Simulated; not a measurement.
## Run report: CaClF, single-point calculation

The run: single-point calculation of CaClF (P4/nmm, 6 atoms in the cell). Method and program: DFT PBEsol, scalar-relativistic, plane waves, PAW, no spin polarisation.

The structure derives from an entry of the Crystallography Open Database. Figures and captions count atoms from 1; the log counts them from 0 in places.

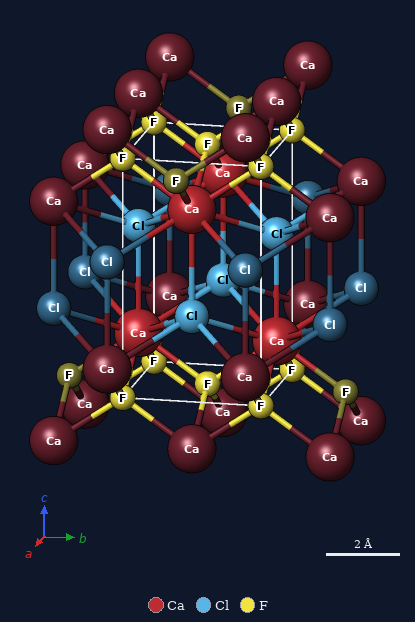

The structure (ball-and-stick view of the cell of the calculation, seen slightly off an axis; neighbours outside the cell are drawn fainter).

### Input
```yaml
crystal:
  lattice:
    - [3.894, 0.0, 0.0]
    - [0.0, 3.894, 0.0]
    - [0.0, 0.0, 6.818]
  atoms:
    - { symbol: Ca, position: [0.5, 0.0, 0.1962] }
    - { symbol: Ca, position: [0.0, 0.5, 0.8038] }
    - { symbol: Cl, position: [0.5, 0.0, 0.6432] }
    - { symbol: Cl, position: [0.0, 0.5, 0.3568] }
    - { symbol: F, position: [0.0, 0.0, 0.0] }
    - { symbol: F, position: [0.5, 0.5, 0.0] }
basis:
  ecutwfc: 420
  fft_grid_basis: typed
kpoints:
  mp_grid: { grid: [6, 6, 4] }
hamiltonian:
  xc: pbesol
  pseudopotentials: { kind: paw }
scf:
  occupations: { method: gaussian, width: 0.05 }
  n_extra_bands: 6
output:
  forces: true
  stress: false
  eigenvalues: true
  bader: false
  write_density: false
  volumetric_format: npy
  band_densities:
    - { e_range: [-3.36, -2.75] }
    - { e_range: [2.75, 3.36] }
    - { e_range: [-6.67, -5.35] }
    - { e_range: [-5.35, -4.06] }
    - { e_range: [-6.68, -2.73] }
    - { e_range: [-15.83, -15.08] }
    - { e_range: [-21.72, -21.12] }
  dos:
    e_range: [-30, 8]
    de: 0.02
    method: { smearing: { sigma: 0.03, scheme: gaussian } }
    projected: { site_lists: { Ca: [Ca], Cl: [Cl], F: [F] } }
checkpoint:
  read: start.run
  write: ck
  compress: false
  write_wavefunctions: false
  write_every: 100000
```

Hardware: 2 threads of Arm Neoverse N1, 60 GiB of memory available, shared host.

Command:
```bash
dft run input.yaml --threads 2 --pin off --max-ram 4096MiB --backend cpu --events-out ev --progress --plain --runs-dir out
```

### Output
```
scf.n_extra_bands = 6 over 24 filled bands (N_el = 48.0): the run solves 30 bands
Engine: dft, aarch64-unknown-linux-gnu
Pseudopotentials: kind: paw
Pseudopotential: Ca, paw, valence charge 10, recommended cutoff 420 eV (normal), Ca.paw
Pseudopotential: Cl, paw, valence charge 7, recommended cutoff 420 eV (normal), Cl.paw
Pseudopotential: F, paw, valence charge 7, recommended cutoff 420 eV (normal), F.paw
Functional definition: PBEsol
  exchange = pbesol_x
  correlation = pbesol_c
Crystal: 6 atoms, lattice volume = 103.383 Å³
Basis set: ecut = 420 eV, 2063 PW (Γ), exchange–correlation on 54×54×96 points (8 copies of the dense FFT grid, shifted against one another)
Bands: 30, of which v1, the nominal top of the filled ones, is band 24 counted from 1 (23 counted from 0)
Symmetry: 16 space group operations
Space group: P4/nmm (ITA 129), of the structure as read, at distance tolerance 4.7e-5 Å
k-points: 30 of 144
Non-local potential: Ca, projectors of the file, l = 0: 3, l = 1: 2, l = 2: 2
Non-local potential: Cl, projectors of the file, l = 0: 2, l = 1: 2, l = 2: 2
Non-local potential: F, projectors of the file, l = 0: 2, l = 1: 2, l = 2: 1
PAW form: soft (Blöchl's): semilocal exchange-correlation on the pseudo side does not see the compensation charge
PAW frozen core: Ca, regenerated for the run's functional, and the local potential with it (the file was generated under x = pbe(κ = 0.804, μ = 0.2195149727645171), c = pbe(β = 0.06672455060314922))
PAW frozen core: Cl, regenerated for the run's functional, and the local potential with it (the file was generated under x = pbe(κ = 0.804, μ = 0.2195149727645171), c = pbe(β = 0.06672455060314922))
PAW frozen core: F, regenerated for the run's functional, and the local potential with it (the file was generated under x = pbe(κ = 0.804, μ = 0.2195149727645171), c = pbe(β = 0.06672455060314922))
PAW one-centre angular grid: Ca, 110 points (default); XC on 64 Gauss nodes
PAW one-centre angular grid: Cl, 110 points (default); XC on 64 Gauss nodes
PAW one-centre angular grid: F, 110 points (default); XC on 64 Gauss nodes
Initial density: read from a saved state, or passed on in memory by an earlier SCF of this step, an earlier step, the calling program or the single point that the run made first
Stability of the state it starts from, as read at its close in the unpolarized treatment: not read negative (Ritz values of 1 − χ₀K, real part plus size of imaginary part, from 0.98 to 2.6, by its mixing steps under the symmetry group of the SCF that read it)
Initial wavefunctions: pseudopotential atomic-orbital guess
Functional: x = pbesol(κ = 0.804, μ = 0.12345679012345678), c = pbesol(β = 0.046)
iter 1 solved again at ethr=2.83e-7 eV; its pass at ethr=3.10e-3 eV (dr2=1.36e-4 eV) is discarded
SCF iter   1: F=—  HF=-7323.584212 eV  |F-HF|=—  |Δ(HF+E_count)|=         —  Δρ=9.19e-6  dr2=5.99e-8  ethr=2.83e-7  ⟨swp⟩=3.1  Hψ=7127  notcnv=0
eigensolver tolerance schedule: the retry pair's looser diagonalisation over-reported the residual by 2264.43 of it (diagonalisation noise at 0.26 of the residual, at the tolerance the schedule requests for it); recorded, not acted on — ethr = c·dr2/N_el stays at c = 1.0e-1
preconditioner: auto → Resta (q_TF=auto, 2.401 Å⁻¹)  ε∞=3.2  [insulator: Δε(μ)=5.523 eV  Ē_g=16.434 eV  σ=0.050 eV  W_gap=1.00  n_scr=20 (ndim 8)  ℏωp=24.2 eV  f_vac=0.000  D(μ)=0.00/eV (n_scr^D=0)  ε∞_Penn≈3.2]
SCF iter   2: F=—  HF=-7323.584212 eV  |F-HF|=—  |Δ(HF+E_count)|=   6.55e-7  Δρ=5.67e-6  dr2=2.33e-8  ethr=1.25e-10  ⟨swp⟩=6.6  Hψ=3816  notcnv=0
SCF iter   3: F=-7323.584212 eV  HF=-7323.584212 eV  |F-HF|=2.37e-9  |Δ(HF+E_count)|=   5.41e-8  Δρ=2.84e-6  dr2=5.65e-9  ethr=4.85e-11  ⟨swp⟩=1.9  Hψ=2732  notcnv=0
SCF 1 converged in 3 iterations: F = -7323.584212 eV  dr2 = 5.65e-9
  greatest PAW one-centre occupation: 0.995 electrons in one spin orbital (limit 2), on the Ca atom at site 1 (counted from 0), in its partial waves of l = 0
SCF converged after 3 iterations
Free energy (F): -7323.584212 eV
Harris-Foulkes:  -7323.584212 eV  (|F-HF|=2.37e-9)
Internal energy: -7323.584212 eV  (E = F + TS)
E sigma→0 (E₀):  -7323.584212 eV
Fermi energy:    7.401589 eV
--- Per-component energies (eV) ---
  E_band       = -334.257046
  E_kinetic    = 1291.010032
  E_local      = -3225.555224  (includes V_loc(G=0)·N_el)
  E_nonlocal   = 333.743005
  E_hartree    = 1155.860395
  E_xc         = -643.237492
  E_vxc        = -789.429933  (∫ρ·V_xc dr)
  E_paw        = -3344.374776  (= ΣΔE_a)
  E_vpaw       = -255.747915  (= ΣTr[D̂ρ^β])
  E_aug_tail   = 0.004217  (compensation charges beyond the density's cutoff)
  E_ewald      = -2891.513706
  E_core_change = 0.479338  (= ΣΔE_core)
  E_smearing   = -0.000000  (= −TS)
  E_closure    = 0.000000  (closes the sum)
  Σ components = -7323.584212   (vs F -7323.584212, Δ=0.00e0)
--- Forces (eV/Å), atoms counted from 1 ---
  atom   1  Ca     0.00000000     0.00000000    -0.16133685
  atom   2  Ca     0.00000000     0.00000000     0.16133685
  atom   3  Cl     0.00000000     0.00000000     0.02507974
  atom   4  Cl    -0.00000000     0.00000000    -0.02507974
  atom   5  F      0.00000000     0.00000000     0.00000000
  atom   6  F      0.00000000     0.00000000    -0.00000000
  max |Σ_I F_I| component: 3.47e-18 eV/Å
--- Band table (eV; the first three rows and the last of 30) ---
  k-point 0: bands = ["-33.1384", "-33.1150", "-16.9088", "-16.0862", "-14.2245", "-14.2245", "-14.1845", "-14.1669", "-14.1669", "-13.8324", "-8.3669", "-7.7448", "1.1995", "1.2035", "1.2035", "1.8152", "2.7216", "2.7216", "2.9769", "3.5403", "3.5403", "4.5864", "4.6399", "4.6399", "10.1629", "10.8043", "11.1548", "11.6134", "11.7962", "12.0385"]
  k-point 1: bands = ["-33.1382", "-33.1153", "-16.9088", "-16.0862", "-14.2236", "-14.2236", "-14.1984", "-14.1677", "-14.1677", "-13.8169", "-8.3826", "-7.7255", "1.1222", "1.2027", "1.2027", "1.8131", "2.6925", "2.6925", "3.1878", "3.5922", "3.5922", "4.3311", "4.6245", "4.6245", "10.3494", "11.2276", "11.4704", "11.5135", "11.6575", "12.1224"]
  k-point 2: bands = ["-33.1379", "-33.1155", "-16.9088", "-16.0862", "-14.2227", "-14.2227", "-14.2113", "-14.1686", "-14.1686", "-13.8024", "-8.3975", "-7.7071", "1.0516", "1.2020", "1.2020", "1.8113", "2.6657", "2.6657", "3.5486", "3.6428", "3.6428", "3.9257", "4.6077", "4.6077", "10.7147", "11.0591", "11.7153", "11.7769", "11.8614", "12.0524"]
  k-point 29: bands = ["-33.1107", "-33.1107", "-16.7445", "-16.7445", "-14.2575", "-14.2575", "-14.2338", "-14.2338", "-13.7474", "-13.7474", "-7.8601", "-7.8601", "0.7537", "0.7537", "1.6999", "1.6999", "2.6408", "2.6408", "2.8735", "2.8735", "3.9085", "3.9085", "3.9093", "3.9093", "12.1476", "12.1476", "12.2481", "12.2481", "12.5996", "12.5996"]
--- Band densities, each state counted as filled ---
  window                                       electrons  max residual (eV)  cut levels
  e_range: [-3.36, -2.75]                       5.069444             2.3e-6           0
  e_range: [2.75, 3.36]                         0.222222             1.1e-4           0
  e_range: [-6.67, -5.35]                       8.722222             2.0e-6           0
  e_range: [-5.35, -4.06]                       7.041667             2.3e-6           0
  e_range: [-6.68, -2.73]                      24.000000             2.3e-6           0
  e_range: [-15.83, -15.08]                     4.000000             7.8e-7           0
  e_range: [-21.72, -21.12]                    12.000000             6.2e-7           0
```

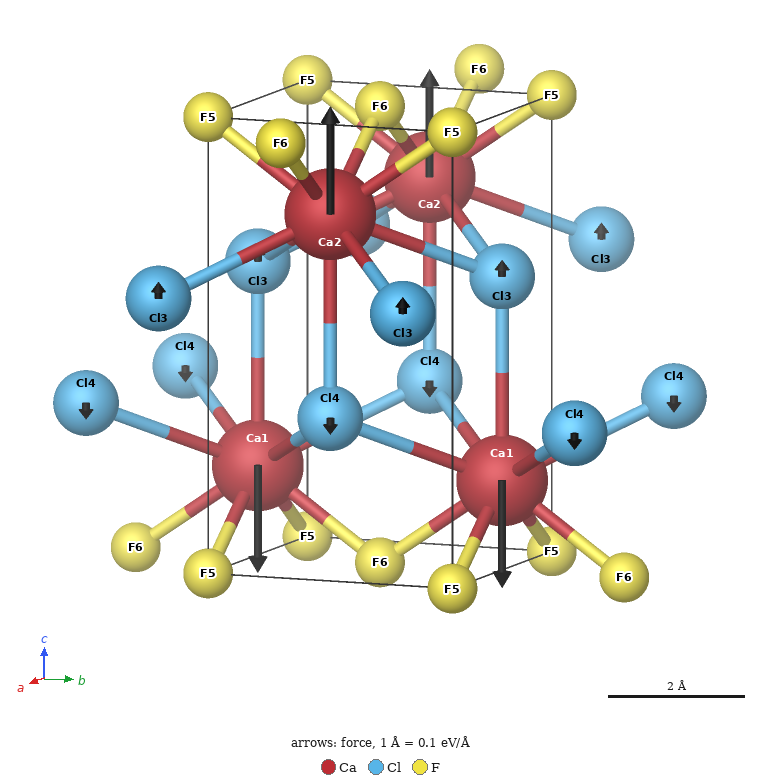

Forces on the atoms as black arrows (ball-and-stick view of the cell of the calculation, seen slightly off an axis; bonded neighbours outside the cell are drawn too; atoms are numbered from 1 in the order of the input). The largest act on Ca1, Ca2 (0.16 eV/Å). The geometry is not a stationary point of this energy.

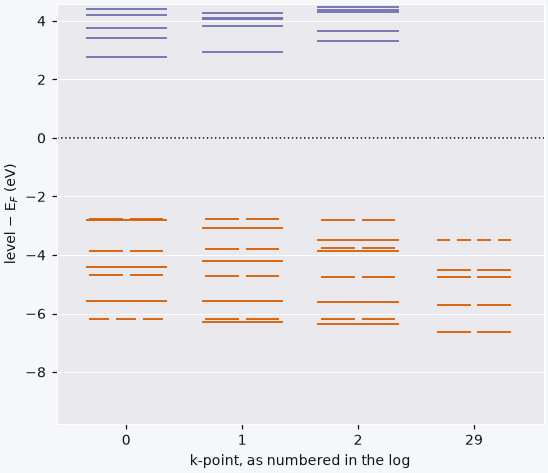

Kohn–Sham levels near the Fermi level (dotted) at the few k-points that the log prints; levels within 0.02 eV of each other stand side by side. Among these points the highest filled and lowest empty levels are 5.52 eV apart, which is the gap on the mesh.

### Key numbers

- outcome: converged
- space group (tolerance 0.01 Å): P4/nmm (129)
- electrons treated: 48
- free energy: −7323.5842 eV
- Fermi energy: 7.402 eV
- gap on the k-point mesh: 5.52 eV
- largest force (length of the vector): 0.161 eV/Å
- wall time: 6 s (CPU time 11 s)
- peak memory: 0.38 GiB
